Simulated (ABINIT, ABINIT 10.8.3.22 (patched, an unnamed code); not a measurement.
# A GW chain in ABINIT: Li2O (Fm-3m)

Wanted: ground state, empty states, screening and self-energy for Li2O (Fm-3m).

Main program and level: ABINIT 10.8.3.22 (patched build); LDA and many-body steps on it, plane waves.

## Step 1: Set-up

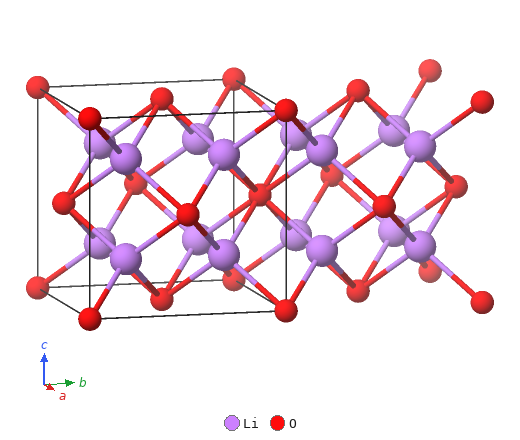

Start, viewed slightly off an axis; lithium purple, oxygen red. 1×2×1 cells are drawn. This picture shows the conventional cell, with its axes. Some periodic images of atoms are drawn too.

The cell and positions come from the Crystallography Open Database and are kept as given unless a step says otherwise.

## Step 2: Ground state

This step: ABINIT 10.8.3.22 (patched build); DFT, LDA, plane waves, norm-conserving pseudopotentials.

The ground-state density comes first.

run.abi

```
acell 3*1.0 Angstrom
rprim 
  -0.000000000000 2.305000000000 2.305000000000
  2.305000000000 0.000000000000 2.305000000000
  2.305000000000 2.305000000000 -0.000000000000
ntypat 2
znucl 3 8
natom 3
typat 1 1 2
xred 
  0.250000000000 0.250000000000 0.250000000000
  0.750000000000 0.750000000000 0.750000000000
  0.000000000000 0.000000000000 0.000000000000
pp_dirpath "pseudos"
pseudos "Li.upf, O.upf"
ecut 36
ngkpt 8 8 8
nshiftk 1
shiftk 0 0 0
kptopt 1
chksymbreak 0
nband 11
occopt 1
tolvrs 1e-10
nstep 60
prtwf 0
optforces 0
optstress 0
indata_prefix "in"
outdata_prefix "out"
tmpdata_prefix "tmp"
```

On the command line:

```bash
$ abinit run.abi > log
```

Numbers of over 12 decimals in the logs are rounded to 6 here.

Output:

```text
.Version 10.8.3.22 of ABINIT. v10.8.2 released Aug 2026.

 Symmetries : space group Fm -3 m (#225); Bravais cF (face-center cubic)
================================================================================
 Values of the parameters that define the memory need of the present run
     intxc =       0    ionmov =       0      iscf =       7    lmnmax =       5
     lnmax =       5     mgfft =      36  mpssoang =       3    mqgrid =    3001
     natom =       3  nloc_mem =       1    nspden =       1   nspinor =       1
    nsppol =       1      nsym =      48    n1xccc =    2501    ntypat =       2
    occopt =       1   xclevel =       1
-    mband =          11        mffmem =           1         mkmem =          29
       mpw =        1727          nfft =       46656          nkpt =          29
================================================================================
  Rough estimation (10% accuracy) of disk space for files :
================================================================================

--------------------------------------------------------------------------------
------------- Echo of variables that govern the present computation ------------
--------------------------------------------------------------------------------
 -outvars: echo values of preprocessed input variables --------
            acell      1.8897261259E+00  1.8897261259E+00  1.8897261259E+00 Bohr

      chksymbreak           0
             ecut      3.60000000E+01 Hartree
-          fftalg         112

              ixc       -1012
              kpt      0.00000000E+00  0.00000000E+00  0.00000000E+00
                       1.25000000E-01  0.00000000E+00  0.00000000E+00
                       2.50000000E-01  0.00000000E+00  0.00000000E+00
                       3.75000000E-01  0.00000000E+00  0.00000000E+00
                       5.00000000E-01  0.00000000E+00  0.00000000E+00
                       1.25000000E-01  1.25000000E-01  0.00000000E+00
                       2.50000000E-01  1.25000000E-01  0.00000000E+00
                       3.75000000E-01  1.25000000E-01  0.00000000E+00
                       5.00000000E-01  1.25000000E-01  0.00000000E+00
   [... 18 further rows ...]
                      -3.75000000E-01  5.00000000E-01  1.25000000E-01
                      -2.50000000E-01  5.00000000E-01  2.50000000E-01
         kptrlatt        8    0    0      0    8    0      0    0    8
          kptrlen      4.92804633E+01
P           mkmem          29
            natom           3
            nband          11
            ngfft          36      36      36
             nkpt          29
            nstep          60
             nsym          48
           ntypat           2
              occ      2.000000  2.000000  2.000000  2.000000  2.000000  2.000000
                       0.000000  0.000000  0.000000  0.000000  0.000000
        optforces           0
        optstress           0
            prtwf           0
            rprim     -0.0000000000E+00  2.3050000000E+00  2.3050000000E+00
[...]
spgroup         225

           tolvrs      1.00000000E-10

             xred      2.5000000000E-01  2.5000000000E-01  2.5000000000E-01
[...]
znucl        3.00000    8.00000

================================================================================

 chkinp: Checking input parameters for consistency.

================================================================================
== DATASET  1 ==================================================================
-   mpi_nproc: 1, omp_nthreads: -1 (-1 if OMP is not activated)

--- !DatasetInfo
iteration_state: {dtset: 1, }
dimensions: {natom: 3, nkpt: 29, mband: 11, nsppol: 1, nspinor: 1, nspden: 1, mpw: 1727, }
cutoff_energies: {ecut:  36.0, pawecutdg:  -1.0, }
electrons: {nelect:   1.20000000E+01, charge:   0.00000000E+00, occopt:   1.00000000E+00, tsmear:   1.00000000E-02, }

 Real(R)+Recip(G) space primitive vectors, cartesian coordinates (Bohr,Bohr^-1):
 R(1)=  0.0000000  4.3558187  4.3558187  G(1)= -0.1147890  0.1147890  0.1147890
 R(2)=  4.3558187  0.0000000  4.3558187  G(2)=  0.1147890 -0.1147890  0.1147890
 R(3)=  4.3558187  4.3558187  0.0000000  G(3)=  0.1147890  0.1147890 -0.1147890
 Unit cell volume ucvol=  1.6528726E+02 bohr^3
 Angles (23,13,12)=  6.00000000E+01  6.00000000E+01  6.00000000E+01 degrees

 getcut: wavevector=  0.0000  0.0000  0.0000  ngfft=  36  36  36
         ecut(hartree)=     36.000   => boxcut(ratio)=   2.16372

--- Pseudopotential description ------------------------------------------------
- Li Generated using ONCVPSP code by D. R. Hamann
-  3.00000   3.00000  180309                  znucl, zion, pspdat
12 -1012 1 -1 1944                            pspcod,pspxc,lmax,lloc,mmax
     nproj     2     2     0
  pspatm : epsatm=    2.61415252
         --- l  ekb(1:nproj) -->
[...]
pspatm: atomic psp has been read  and splines computed

- O Generated using ONCVPSP code by D. R. Hamann
-  8.00000   6.00000  201201                  znucl, zion, pspdat
12 -1012 2 -1 926                             pspcod,pspxc,lmax,lloc,mmax
     nproj     2     2     1
  pspatm : epsatm=    6.27558587
         --- l  ekb(1:nproj) -->
[...]
2   -1.033686
 pspatm: atomic psp has been read  and splines computed

   1.38046691E+02                                ecore*ucvol(ha*bohr**3)
--------------------------------------------------------------------------------

_setup2: Arith. and geom. avg. npw (full set) are    1705.467    1705.452

================================================================================

--- !BeginCycle
iteration_state: {dtset: 1, }
solver: {iscf: 7, nstep: 60, nline: 4, wfoptalg: 0, }
tolerances: {tolvrs: 1.00E-10, }

     iter   Etot(hartree)      deltaE(h)  residm     vres2
 ETOT  1  -30.744148941522    -3.074E+01 7.403E-02 5.212E+02
 ETOT  2  -30.672661218370     7.149E-02 1.105E-03 7.470E+02
 ETOT  3  -30.872519827775    -1.999E-01 5.577E-03 1.154E+01
 ETOT  4  -30.875203280460    -2.683E-03 2.803E-04 7.793E-02
 ETOT  5  -30.875220786895    -1.751E-05 7.702E-06 7.058E-03
 ETOT  6  -30.875222593706    -1.807E-06 1.104E-05 2.499E-05
 ETOT  7  -30.875222598582    -4.876E-09 2.516E-07 2.886E-06
 ETOT  8  -30.875222598908    -3.263E-10 4.313E-07 3.584E-08
 ETOT  9  -30.875222598922    -1.356E-11 9.662E-09 3.254E-10
 ETOT 10  -30.875222598923    -1.073E-12 1.786E-08 1.368E-12

 At SCF step   10       vres2   =  1.37E-12 < tolvrs=  1.00E-10 =>converged.

--- !ResultsGS
iteration_state: {dtset: 1, }
comment   : Summary of ground state results
lattice_vectors:
- [ -0.0000000,   4.3558187,   4.3558187, ]
- [  4.3558187,   0.0000000,   4.3558187, ]
- [  4.3558187,   4.3558187,  -0.0000000, ]
lattice_lengths: [   6.16006,    6.16006,    6.16006, ]
lattice_angles: [ 60.000,  60.000,  60.000, ] # degrees, (23, 13, 12)
lattice_volume:   1.6528726E+02
convergence: {deltae: -1.073E-12, res2:  1.368E-12, residm:  1.786E-08, diffor:  0.000E+00, }
etotal    :  -3.08752226E+01
entropy   :   0.00000000E+00
fermie    :   2.11466889E-02
cartesian_stress_tensor: null
pressure_GPa: null
xred      :
- [  2.5000E-01,   2.5000E-01,   2.5000E-01, Li]
- [  7.5000E-01,   7.5000E-01,   7.5000E-01, Li]
- [  0.0000E+00,   0.0000E+00,   0.0000E+00,  O]
cartesian_forces: null
force_length_stats: {min: null, max: null, mean: null, }

 Integrated electronic density in atomic spheres:
 ------------------------------------------------
 Atom  Sphere_radius  Integrated_density
[...]
3        2.00000          6.17558120
================================================================================

 ----iterations are completed or convergence reached----

 Mean square residual over all n,k,spin=   78.801E-12; max=  17.861E-09
 reduced coordinates (array xred) for    3 atoms
       0.250000000000      0.250000000000      0.250000000000
       0.750000000000      0.750000000000      0.750000000000
       0.000000000000      0.000000000000      0.000000000000
 rms dE/dt=  0.0000E+00; max dE/dt=  0.0000E+00; dE/dt below (all hartree)
    1       0.000000000000      0.000000000000      0.000000000000
    2       0.000000000000      0.000000000000      0.000000000000
    3       0.000000000000      0.000000000000      0.000000000000

 cartesian coordinates (angstrom) at end:
    1      1.152500     1.152500     1.152500
    2      3.457500     3.457500     3.457500
    3      0.000000     0.000000     0.000000
 length scales=  1.889726125908  1.889726125908  1.889726125908 bohr
              =  1.000000000000  1.000000000000  1.000000000000 angstroms
 prteigrs : about to open file out_EIG
 Fermi (or HOMO) energy (hartree) =   0.02115   Average Vxc (hartree)=  -0.37565
 Eigenvalues (hartree) for nkpt=  29  k points:
 kpt#   1, nband= 11, wtk=  0.00195, kpt=  0.0000  0.0000  0.0000 (reduced coord)
  -1.51679   -1.50300   -0.53255    0.02115    0.02115    0.02115    0.21616    0.44960
   0.44960    0.44960    0.71287
 prteigrs : prtvol=0 or 1, do not print more k-points.

--- !EnergyTerms
iteration_state     : {dtset: 1, }
comment             : Components of total free energy in Hartree
kinetic             :  2.14992211772524E+01
hartree             :  7.38413582422010E+00
xc                  : -7.41466230738813E+00
Ewald energy        : -1.86496015240044E+01
psp_core            :  8.35192554418203E-01
local_psp           : -2.28441399783778E+01
non_local_psp       : -1.16853683450434E+01
total_energy        : -3.08752225989230E+01
total_energy_eV     : -8.40157607569936E+02
band_energy         : -7.23516928893248E+00

== END DATASET(S) ==============================================================
================================================================================

 -outvars: echo values of variables after computation  --------
           etotal     -3.0875222599E+01
            nband          11
             nkpt          29
          spgroup         225
 [... the other variables as echoed above ...]

 Calculation completed.
```

The job ended after 17 s (1 MPI rank of Arm Neoverse V1, shared host; peak memory 0.07 GiB).

This step gave:

| Quantity | Value |
| --- | --- |
| total energy | -840.1576 eV |
| gap | 4.840 eV |
| k of the valence top | 0, 0, 0 |
| k of the conduction bottom | 0.5, 0.5, 0 |
| least direct gap | 5.306 eV |

The gap is indirect, with the least direct gap 0.47 eV higher.

[end of part 1 of 3]

[Paths, hosts, dates, memory and timing lines, banners, echoed tables and standing remarks are left out of the program output.]

[Logs are printed without paths, hosts, clocks, repeated set-up lines and the standing remarks that a program may print on its own settings, such as how far it seeks lower states.]

[Runs of the session that timed out or met a known fault of the program may be left out.]

[Hosts, paths, dates, database ids (printed as entryN), source tags and the programs' standing remarks are cut or masked in the printed files.]

[G0W0 gaps are taken among the corrected bands and points alone; a level outside them can change the order at an edge.]

[Where the unnamed code stands beside ABINIT at settings called matched, ABINIT's density can come from a denser mesh and the files from another edition; pairs whose starting gaps differed by over 0.03 eV were left out, so agreement reads better than it is.]
